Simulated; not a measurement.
**V_O (site 1) (0) in a 30-atom cell of La2O3 (P-3m1)**

Aim: the structure, spin and electronic states of V_O (site 1) in La2O3 (P-3m1) with charge 0. The model is a cell of 30 host atoms with 1 O taken out.

Program: an electronic-structure code. Level of theory: plane-wave PAW DFT, PBEsol; relaxation and single points of a defect supercell. Results are calculated unless marked as measured.

## (1) Starting point

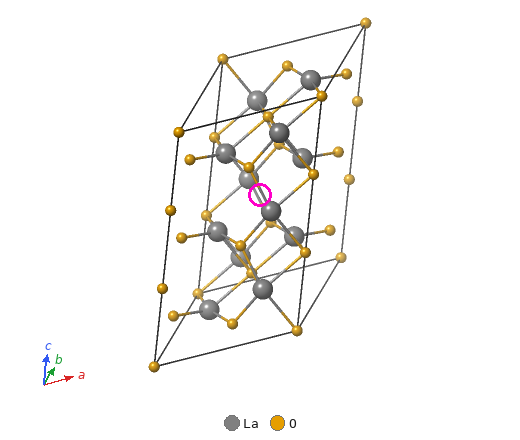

Start, viewed slightly off an axis; lanthanum grey, oxygen orange. A ring marks the centre wherever it is empty. Bonds to atoms that aren't drawn are left out. Some periodic images of atoms are drawn too.

The cell holds 29 atoms: 12 La and 17 O. Cell: a = 7.194 Å, b = 7.194 Å, c = 11.719 Å, α = 74.2°, β = 74.2°, γ = 56.1°. It derives from La2O3 (space group P-3m1). Nearest the centre at fractional (0.500, 0.500, 0.500): La20 at 2.70 Å, La4 at 2.70 Å, La14 at 2.70 Å, La11 at 2.70 Å, La12 at 2.70 Å, La13 at 2.70 Å, O26 at 3.11 Å, O6 at 3.11 Å.

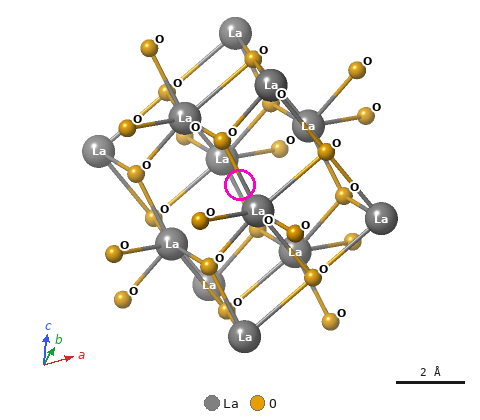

The atoms within 5 Å of the centre. A ring marks the centre wherever it is empty.

Structure file:

```xyz
29
Lattice="-1.9531 3.3829 6.0410 3.9062 0.0000 6.0410 5.8593 10.1486 0.0000" Properties=species:S:1:pos:R:3 pbc="T T T"
La    1.9531    1.1276    4.5587
La    0.0000    4.5105    4.5587
La    3.9062    2.2552    7.5234
La    1.9531    5.6381    7.5234
O     1.9531    1.1276    2.1385
O     3.9062    4.5105    8.1795
O     0.0000    2.2552    3.9025
O     1.9531    5.6381    9.9435
O     0.0000    0.0000    0.0000
O     1.9531    3.3829    6.0410
La    3.9062    4.5105    4.5587
La    1.9531    7.8934    4.5587
La    5.8593    5.6381    7.5234
La    3.9062    9.0210    7.5234
O     3.9062    4.5105    2.1385
O     5.8593    7.8934    8.1795
O     1.9531    5.6381    3.9025
O     3.9062    9.0210    9.9435
O     1.9531    3.3829    0.0000
La    5.8593    7.8934    4.5587
La    3.9062   11.2762    4.5587
La    7.8124    9.0210    7.5234
La    5.8593   12.4039    7.5234
O     5.8593    7.8934    2.1385
O     7.8124   11.2762    8.1795
O     3.9062    9.0210    3.9025
O     5.8593   12.4039    9.9435
O     3.9062    6.7657    0.0000
O     5.8593   10.1486    6.0410
```

Known beforehand: the electronic dielectric constant, (4.91, 4.91, 4.84), and the static one, (26.30, 26.30, 27.07), from a response run on this crystal (DFPT, PBEsol) at that run's own cell.

The cell's shortest repeat is 6.8 Å.

Spin is on, and the cell's moment is fixed at 2 μB.

## (2) Geometry, PBEsol

Each atom starts 0.05 Å or so off its site in a random direction: a symmetric start keeps its symmetry, and would miss off-centre moves and Jahn–Teller distortions. Forces are taken at one point at (¼, ¼, ¼). The moment is locked at 2 μB to get this spin state; other moments, where tried, are runs of their own.

q0_M2.relax/input.yaml

```yaml
crystal:
  lattice:
    - [-1.95310231, 3.3828725, 6.04102222]
    - [3.90620468, -3.0e-08, 6.04102222]
    - [1.95310236, 3.38287247, 0.0]
  atoms:
    - { symbol: La, position: [0.21064336, 0.54397669, 0.12268997] }
    - { symbol: La, position: [0.71064336, 0.04397669, 0.62268997] }
    - { symbol: La, position: [0.28935664, 0.95602331, 0.37731003] }
    - { symbol: La, position: [0.78935664, 0.45602331, 0.87731003] }
    - { symbol: O, position: [0.01033166, 0.343665, 0.32300167] }
    - { symbol: O, position: [0.51033166, 0.843665, 0.82300167] }
    - { symbol: O, position: [0.48966834, 0.156335, 0.17699833] }
    - { symbol: O, position: [0.98966834, 0.656335, 0.67699833] }
    - { symbol: O, position: [0.0, 0.0, 0.0] }
    - { symbol: O, position: [0.5, 0.5, 0.5] }
  supercell: [1, 1, 3]
  defects: [{ vacancy: 19 }]
basis:
  ecutwfc: 420
  xc_grid: 2
hamiltonian:
  xc: pbesol
  pseudopotentials: { kind: paw, paw: { folder: soft_1 }, xc_functional: pbe }
kpoints:
  mp_grid: { grid: [1, 1, 1], shift: [0.25, 0.25, 0.25] }
magnetization:
  spin_polarized: true
  initial_magnetization: 2
  spin_locking: { lock_magnetization: hard }
scf:
  occupations: { method: fixed }
  max_iter: 80
output:
  forces: true
  charged_corrections: { epsilon: [4.91, 4.91, 4.84], static_epsilon: [26.3, 26.3, 27.07] }
relax:
  f_tol: 0.02
  max_steps: 80
  random_displacement: { amplitude: 0.05, seed: 740 }
checkpoint:
  write: "../q0_M2.relax.run"
  compress: false
  write_wavefunctions: true
  write_every: 100000
```

Started as:

```
$ dft run input.yaml --threads 4 --pin off --max-ram 7536MiB --backend cpu --events-out ev --progress --plain --runs-dir out
```

Numbers of over 12 decimals in the logs are rounded to 6 here.

Output:

```text
[... repeated set-up lines and file paths are left out, and long positions are rounded to six places ...]
Engine: dft, aarch64-unknown-linux-gnu
Pseudopotentials: kind: paw
Pseudopotential: La, paw, valence charge 11, recommended cutoff 420 eV (normal), soft_1/La.paw
Pseudopotential: O, paw, valence charge 6, recommended cutoff 420 eV (normal), soft_1/O.paw
Functional definition: PBEsol
  exchange = pbesol_x
  correlation = pbesol_c
Crystal: 29 atoms, lattice volume = 478.963 Å³
Basis set: ecut = 420 eV, 9291 PW (Γ), exchange–correlation on 100×100×160 points (8 copies of the dense FFT grid, shifted against one another)
Bands: 147, of which v1, the nominal top of the filled ones, is band 117 counted from 1 (116 counted from 0)
Symmetry: 1 space group operations
k-points: 1
Non-local potential: La, projectors of the file, l = 0: 3, l = 1: 2, l = 2: 2, l = 3: 3
Non-local potential: O, projectors of the file, l = 0: 2, l = 1: 2, l = 2: 1
PAW form: soft (Blöchl's): semilocal exchange-correlation on the pseudo side does not see the compensation charge
PAW frozen core: La, regenerated for the run's functional, and the local potential with it (the file was generated under x = pbe(κ = 0.804, μ = 0.219515), c = pbe(β = 0.066725))
PAW frozen core: O, regenerated for the run's functional, and the local potential with it (the file was generated under x = pbe(κ = 0.804, μ = 0.219515), c = pbe(β = 0.066725))
PAW one-centre angular grid: La, 590 points (default); XC on 64 Gauss nodes
PAW one-centre angular grid: O, 110 points (default); XC on 64 Gauss nodes
Initial density: superposition of atomic densities (chi_scale 0.1, normalization cell, long waves kept (reshape's long-wave potential 0.49 eV rms))
Starting moments: Σ|m| = 2 μB on 29 of 29 sites
Initial wavefunctions: pseudopotential atomic-orbital guess
Functional: x = pbesol(κ = 0.804, μ = 0.123457), c = pbesol(β = 0.046)
SCF iter   1: F=—  HF=-83529.772524 eV  |F-HF|=—  |Δ(HF+E_count)|=         —  Δρ=4.35e-2 (↑4.35e-2 ↓3.83e-2)  dr2=3.75e1  dr2_m=1.49e-1  M=2.000 μB ∫|m|=2.076 μB  β_m=0.30  ethr=3.10e-3  ⟨swp⟩=4.0  Hψ=1092  notcnv=0  defer=48
preconditioner: auto → Resta (q_TF=auto, 2.421 Å⁻¹)  ε∞=5.9  [insulator: Δε(μ)=0.058 eV  Ē_g=11.077 eV  n_scr=116 (ndim 8)  ℏωp=24.6 eV  f_vac=0.000  ε∞_Penn≈5.9]
spin=Collinear: Resta preconditioning applied to the charge; magnetization (m = ρ↑ − ρ↓) channel mixes plain (no charge-response kernel on spin).
SCF iter   2: F=—  HF=-83524.491168 eV  |F-HF|=—  |Δ(HF+E_count)|=    5.28e0  Δρ=1.49e-2 (↑1.49e-2 ↓1.44e-2)  dr2=6.15e0  dr2_m=7.52e-2  M=2.000 μB ∫|m|=2.053 μB  β_m=0.35  ethr=3.10e-3  ⟨swp⟩=4.0  Hψ=540  notcnv=0  defer=55
SCF iter   3: F=—  HF=-83524.328377 eV  |F-HF|=—  |Δ(HF+E_count)|=   1.63e-1  Δρ=9.87e-3 (↑9.30e-3 ↓9.87e-3)  dr2=2.64e0  dr2_m=3.29e-2  M=2.000 μB ∫|m|=2.036 μB  β_m=0.67  ethr=2.63e-3  ⟨swp⟩=4.5  Hψ=355  notcnv=0  defer=55
SCF iter   4: F=—  HF=-83524.323664 eV  |F-HF|=—  |Δ(HF+E_count)|=   4.71e-3  Δρ=4.32e-3 (↑4.32e-3 ↓3.83e-3)  dr2=3.22e-1  dr2_m=2.98e-3  M=2.000 μB ∫|m|=2.036 μB  β_m=0.67  ethr=1.13e-3  ⟨swp⟩=7.5  Hψ=930  notcnv=0  defer=55
SCF iter   5: F=—  HF=-83524.289830 eV  |F-HF|=—  |Δ(HF+E_count)|=   3.38e-2  Δρ=1.71e-3 (↑1.71e-3 ↓1.62e-3)  dr2=6.94e-2  dr2_m=7.10e-4  M=2.000 μB ∫|m|=2.045 μB  β_m=0.73  ethr=1.38e-4  ⟨swp⟩=5.0  Hψ=509  notcnv=0  defer=55
SCF iter   6: F=—  HF=-83524.299319 eV  |F-HF|=—  |Δ(HF+E_count)|=   9.49e-3  Δρ=8.76e-4 (↑8.76e-4 ↓8.21e-4)  dr2=1.91e-2  dr2_m=1.36e-4  M=2.000 μB ∫|m|=2.053 μB  β_m=0.68  ethr=2.97e-5  ⟨swp⟩=6.0  Hψ=498  notcnv=0  defer=56
SCF iter   7: F=—  HF=-83524.300906 eV  |F-HF|=—  |Δ(HF+E_count)|=   1.59e-3  Δρ=3.42e-4 (↑3.42e-4 ↓2.92e-4)  dr2=2.75e-3  dr2_m=2.46e-5  M=2.000 μB ∫|m|=2.056 μB  β_m=0.84  ethr=8.16e-6  ⟨swp⟩=4.5  Hψ=471  notcnv=0  defer=56
SCF iter   8: F=—  HF=-83524.302050 eV  |F-HF|=—  |Δ(HF+E_count)|=   1.14e-3  Δρ=2.62e-4 (↑2.62e-4 ↓2.59e-4)  dr2=1.13e-3  dr2_m=3.23e-6  M=2.000 μB ∫|m|=2.056 μB  β_m=0.72  ethr=1.18e-6  ⟨swp⟩=4.5  Hψ=489  notcnv=0  defer=56
SCF iter   9: F=—  HF=-83524.302008 eV  |F-HF|=—  |Δ(HF+E_count)|=   4.19e-5  Δρ=8.14e-5 (↑8.14e-5 ↓8.05e-5)  dr2=1.20e-4  dr2_m=2.02e-6  M=2.000 μB ∫|m|=2.056 μB  β_m=0.74  ethr=4.84e-7  ⟨swp⟩=2.0  Hψ=460  notcnv=0  defer=56
SCF iter  10: F=—  HF=-83524.302044 eV  |F-HF|=—  |Δ(HF+E_count)|=   3.67e-5  Δρ=3.09e-5 (↑3.09e-5 ↓2.49e-5)  dr2=1.86e-5  dr2_m=8.16e-7  M=2.000 μB ∫|m|=2.056 μB  β_m=0.87  ethr=5.14e-8  ⟨swp⟩=2.0  Hψ=350  notcnv=0  defer=56
SCF iter  11: F=—  HF=-83524.302056 eV  |F-HF|=—  |Δ(HF+E_count)|=   1.17e-5  Δρ=2.14e-5 (↑2.14e-5 ↓1.62e-5)  dr2=7.83e-6  dr2_m=1.63e-7  M=2.000 μB ∫|m|=2.056 μB  β_m=0.93  ethr=4.27e-9  ⟨swp⟩=5.5  Hψ=981  notcnv=0
SCF iter  12: F=-83524.302052 eV  HF=-83524.302057 eV  |F-HF|=4.90e-6  |Δ(HF+E_count)|=   9.92e-7  Δρ=1.93e-5 (↑1.93e-5 ↓1.87e-5)  dr2=6.36e-6  dr2_m=1.30e-8  M=2.000 μB ∫|m|=2.056 μB  ethr=3.35e-9  ⟨swp⟩=4.5  Hψ=837  notcnv=0
SCF 1 converged in 12 iterations: F = -83524.302052 eV  dr2 = 6.36e-6
  greatest PAW one-centre occupation: 0.972 electrons in one spin orbital (limit 2), on the La atom at site 11 (counted from 0), in its partial waves of l = 0
relax step   1: F+E_penalty+E_count = -83524.30205214 eV  Δ(F+E_penalty+E_count) = +0.000e0 eV  max|allowed force component| = 1.505e0 eV/Å  Δτ_max = 0.0000 Å  (12 SCF iters, dr2 threshold 1.00e-5 eV, accepted)
[... the SCF cycles and remarks between the steps are left out from here to the last step ...]
relax step   2: F+E_penalty+E_count = -83525.00887982 eV  Δ(F+E_penalty+E_count) = -7.068e-1 eV  max|allowed force component| = 9.556e-1 eV/Å  Δτ_max = 0.1948 Å  (8 SCF iters, dr2 threshold 1.00e-4 eV, accepted)
relax step   3: F+E_penalty+E_count = -83525.10381581 eV  Δ(F+E_penalty+E_count) = -9.494e-2 eV  max|allowed force component| = 7.038e-1 eV/Å  Δτ_max = 0.2000 Å  (8 SCF iters, dr2 threshold 5.71e-5 eV, accepted)
relax step   4: F+E_penalty+E_count = -83525.28850174 eV  Δ(F+E_penalty+E_count) = -1.847e-1 eV  max|allowed force component| = 1.738e-1 eV/Å  Δτ_max = 0.1128 Å  (7 SCF iters, dr2 threshold 1.00e-4 eV, accepted)
relax step   5: F+E_penalty+E_count = -83525.30389931 eV  Δ(F+E_penalty+E_count) = -1.540e-2 eV  max|allowed force component| = 5.968e-2 eV/Å  Δτ_max = 0.0238 Å  (8 SCF iters, dr2 threshold 1.89e-6 eV, accepted)
relax step   6: F+E_penalty+E_count = -83525.27423027 eV  Δ(F+E_penalty+E_count) = +2.967e-2 eV  max|allowed force component| = 2.393e-1 eV/Å  Δτ_max = 0.0775 Å  (9 SCF iters, rejected (line search))
relax step   7: F+E_penalty+E_count = -83525.30947409 eV  Δ(F+E_penalty+E_count) = -5.575e-3 eV  max|allowed force component| = 3.145e-2 eV/Å  Δτ_max = 0.0257 Å  (9 SCF iters, accepted)
relax step   8: F+E_penalty+E_count = -83525.31014618 eV  Δ(F+E_penalty+E_count) = -6.721e-4 eV  max|allowed force component| = 2.382e-2 eV/Å  Δτ_max = 0.0064 Å  (7 SCF iters, accepted)
SCF iter   1: F=—  HF=-83525.311049 eV  |F-HF|=—  |Δ(HF+E_count)|=         —  Δρ=1.92e-4 (↑1.92e-4 ↓1.64e-4)  dr2=3.60e-4  dr2_m=3.97e-6  M=2.000 μB ∫|m|=2.051 μB  β_m=0.30  ethr=2.03e-6  ⟨swp⟩=5.0  Hψ=626  notcnv=0  defer=56
SCF iter   2: F=—  HF=-83525.311018 eV  |F-HF|=—  |Δ(HF+E_count)|=   3.16e-5  Δρ=1.33e-4 (↑1.33e-4 ↓1.14e-4)  dr2=1.75e-4  dr2_m=2.10e-6  M=2.000 μB ∫|m|=2.051 μB  β_m=0.62  ethr=1.54e-7  ⟨swp⟩=1.5  Hψ=317  notcnv=0  defer=56
SCF iter   3: F=—  HF=-83525.310997 eV  |F-HF|=—  |Δ(HF+E_count)|=   2.01e-5  Δρ=3.21e-5 (↑3.21e-5 ↓3.21e-5)  dr2=1.74e-5  dr2_m=4.99e-8  M=2.000 μB ∫|m|=2.051 μB  β_m=0.58  ethr=7.49e-8  ⟨swp⟩=2.0  Hψ=435  notcnv=0  defer=46
SCF iter   4: F=—  HF=-83525.310530 eV  |F-HF|=—  |Δ(HF+E_count)|=   4.68e-4  Δρ=9.53e-6 (↑9.53e-6 ↓9.51e-6)  dr2=1.74e-6  dr2_m=7.98e-9  M=2.000 μB ∫|m|=2.051 μB  β_m=0.70  ethr=7.42e-9  ⟨swp⟩=2.0  Hψ=458  notcnv=0  defer=46
SCF iter   5: F=—  HF=-83525.310530 eV  |F-HF|=—  |Δ(HF+E_count)|=   5.46e-8  Δρ=2.69e-6 (↑2.69e-6 ↓2.61e-6)  dr2=1.40e-7  dr2_m=4.30e-10  M=2.000 μB ∫|m|=2.051 μB  β_m=0.75  ethr=7.43e-10  ⟨swp⟩=2.0  Hψ=352  notcnv=0  defer=46
SCF iter   6: F=-83525.310530 eV  HF=-83525.310530 eV  |F-HF|=3.18e-8  |Δ(HF+E_count)|=   2.53e-8  Δρ=1.77e-6 (↑1.77e-6 ↓1.77e-6)  dr2=5.07e-8  dr2_m=1.14e-10  M=2.000 μB ∫|m|=2.051 μB  ethr=4.27e-11  ⟨swp⟩=4.0  Hψ=891  notcnv=0
SCF 9 converged in 6 iterations: F = -83525.310530 eV  dr2 = 5.07e-8
relax step   9: F+E_penalty+E_count = -83525.31052959 eV  Δ(F+E_penalty+E_count) = -3.834e-4 eV  max|allowed force component| = 1.134e-2 eV/Å  Δτ_max = 0.0061 Å  (6 SCF iters, accepted)
NSCF: frozen V_eff on 1 k-points
the band table was solved once a step of the walk had ended and its energy, with any forces and stress, was formed, with the checks that follow a solve (1909 applications of the Hamiltonian). They found nothing against the state; [...]
SCF converged after 6 iterations
Stability checked in part: among states of this total moment the steps that led to this state did not find it unstable. No probe was made; neither looks for a lower state of another moment (fixed_total_moment; see scf.lower_state_search)
Magnetization: 2.0000 μB (118.0000 up, 116.0000 down)
Absolute magnetization: 2.0521 μB (∫|ρ↑−ρ↓|, with the PAW one-centre terms)
Spin contamination: 0.0037 ħ² per cell (⟨S²⟩ above its minimum at these occupations)
Per-site moments (μB) at R_I (Å): [(0.00343693, 0.963563), (0.00799009, 0.959267), (0.00270875, 0.965257), [... 26 left out ...]
Free energy (F): -83525.310530 eV
Harris-Foulkes:  -83525.310530 eV  (|F-HF|=3.18e-8)
Internal energy: -83525.310530 eV  (E = F + TS)
E sigma→0 (E₀):  -83525.310530 eV
Fermi energy:    13.004348 (↑ 13.004348, ↓ 9.611450) eV
--- Per-component energies (eV) ---
  E_band       = -58.071603
  E_kinetic    = 5128.004464
  E_local      = -9066.530307  (includes V_loc(G=0)·N_el)
  E_nonlocal   = 1960.905634
  E_hartree    = 3429.094603
  E_xc         = -2928.303219
  E_vxc        = -3310.065697  (∫ρ·V_xc dr)
  E_paw        = -66615.268679  (= ΣΔE_a)
  E_vpaw       = -1628.579742  (= ΣTr[D̂ρ^β])
  E_aug_tail   = 0.012906  (compensation charges beyond the density's cutoff)
  E_ewald      = -15435.854261
  E_core_change = 2.628329  (= ΣΔE_core)
  E_smearing   = -0.000000  (= −TS)
  E_closure    = 0.000000  (closes the sum)
  Σ components = -83525.310530   (vs F -83525.310530, Δ=0.00e0)
--- Forces (eV/Å), atoms counted from 1 ---
  atom   1  La    -0.00349930     0.00547632    -0.00067900
  atom   2  La     0.00363124    -0.00590563     0.00706475
  atom   3  La     0.00373529     0.00142024     0.00687559
  atom   4  La    -0.00674643     0.00080402     0.00563413
  atom   5  O      0.00106618     0.00111295    -0.00142319
  atom   6  O      0.00878796    -0.00444525    -0.00190886
  atom   7  O      0.00378125    -0.00780564    -0.00147435
  atom   8  O     -0.00015066     0.00436438    -0.00961270
  atom   9  O      0.00047776    -0.00042710     0.00085830
  atom  10  O     -0.00246248    -0.00039514    -0.00401623
  atom  11  La    -0.01133868    -0.00540500     0.00564718
  atom  12  La     0.00069144     0.00247560    -0.00446808
  atom  13  La    -0.00180590    -0.00403181     0.00083295
  atom  14  La    -0.00008136     0.00087041    -0.00175195
  atom  15  O     -0.00311292     0.00091894     0.00226767
  atom  16  O     -0.00326087    -0.00293099     0.00268599
  atom  17  O      0.00394146     0.00430876    -0.00643095
  atom  18  O      0.00434843    -0.00156026     0.00275741
  atom  19  O      0.00228668     0.00290591     0.00353677
  atom  20  La     0.00020270    -0.00382355    -0.00008960
  atom  21  La     0.00083152     0.00238255    -0.00215029
  atom  22  La    -0.00002813    -0.00483393     0.00012674
  atom  23  La     0.00193856     0.00132610    -0.00229985
  atom  24  O     -0.00084821     0.00523326     0.00207741
  atom  25  O      0.00287469     0.00343011    -0.00591490
  atom  26  O      0.00110314     0.00128795    -0.00008703
  atom  27  O     -0.00471640     0.00401007    -0.00271030
  atom  28  O     -0.00048347     0.00031852    -0.00079978
  atom  29  O     -0.00119154    -0.00109593     0.00540123
  max |Σ_I F_I| component: 5.09e-5 eV/Å
--- Band table (eV) ---
  k-point 0 ↑: bands = ["-20.0052", "-19.8893", "-19.8437", "-19.8115", [... 139 left out ...] "14.9654", "14.9892", "15.0122", "15.0214"]
  k-point 0 ↓: bands = ["-19.9631", "-19.8520", "-19.8122", "-19.7651", [... 139 left out ...] "15.0089", "15.0285", "15.0470", "15.0630"]
--- Relaxed structure (9 steps of the walk, 8 accepted, 0 SCFs on fresh bases) ---
  F+E_penalty+E_count = -83525.31052959 eV   max|allowed force component| = 1.134e-2 eV/Å
  atoms:
    - { symbol: La, position: [0.214626, 0.546371, 0.038695] }
    - { symbol: La, position: [0.707587, 0.041566, 0.207653] }
    - { symbol: La, position: [0.287686, 0.955896, 0.124598] }
    - { symbol: La, position: [0.785087, 0.458177, 0.281333] }
    - { symbol: O, position: [0.014122, 0.343433, 0.105011] }
    - { symbol: O, position: [0.501332, 0.840716, 0.282193] }
    - { symbol: O, position: [0.486842, 0.155713, 0.060947] }
    - { symbol: O, position: [0.984180, 0.655482, 0.222003] }
    - { symbol: O, position: [0.001300, -0.004117, 0.002653] }
    - { symbol: O, position: [0.495217, 0.507847, 0.164423] }
    - { symbol: La, position: [0.193840, 0.551964, 0.370779] }
    - { symbol: La, position: [0.708996, 0.031945, 0.538835] }
    - { symbol: La, position: [0.271363, 0.982633, 0.463238] }
    - { symbol: La, position: [0.821199, 0.438104, 0.633000] }
    - { symbol: O, position: [-0.019164, 0.362463, 0.436040] }
    - { symbol: O, position: [0.526472, 0.815372, 0.601571] }
    - { symbol: O, position: [0.481875, 0.167858, 0.386790] }
    - { symbol: O, position: [1.001937, 0.664775, 0.559723] }
    - { symbol: O, position: [-0.012802, 0.001075, 0.330521] }
    - { symbol: La, position: [0.218975, 0.538036, 0.714574] }
    - { symbol: La, position: [0.715869, 0.042523, 0.876289] }
    - { symbol: La, position: [0.298529, 0.956826, 0.785805] }
    - { symbol: La, position: [0.786466, 0.459106, 0.960276] }
    - { symbol: O, position: [0.022154, 0.342750, 0.784893] }
    - { symbol: O, position: [0.511601, 0.846269, 0.940178] }
    - { symbol: O, position: [0.506524, 0.150797, 0.724864] }
    - { symbol: O, position: [0.991696, 0.657302, 0.892705] }
    - { symbol: O, position: [0.008242, 0.003018, 0.670147] }
    - { symbol: O, position: [0.507258, 0.495305, 0.835371] }
```

The job ended after 92 s (4 threads of Arm Neoverse V1, shared host; peak memory 1.1 GiB).

(Part 1 of 2 ends here.)

[Logs are printed without paths, hosts, clocks, repeated set-up lines and the standing remarks that a program may print on its own settings, such as how far it seeks lower states.]

[Hosts, paths, dates, database ids (printed as entryN), source tags and the programs' standing remarks are cut or masked in the printed files.]

[A defect's name tells the site on which it was built; relaxed atoms can leave that site.]

[For some hosts the program warned that the k-mesh of the response run may be too coarse for force constants and the static dielectric constant; such warnings are not shown here.]
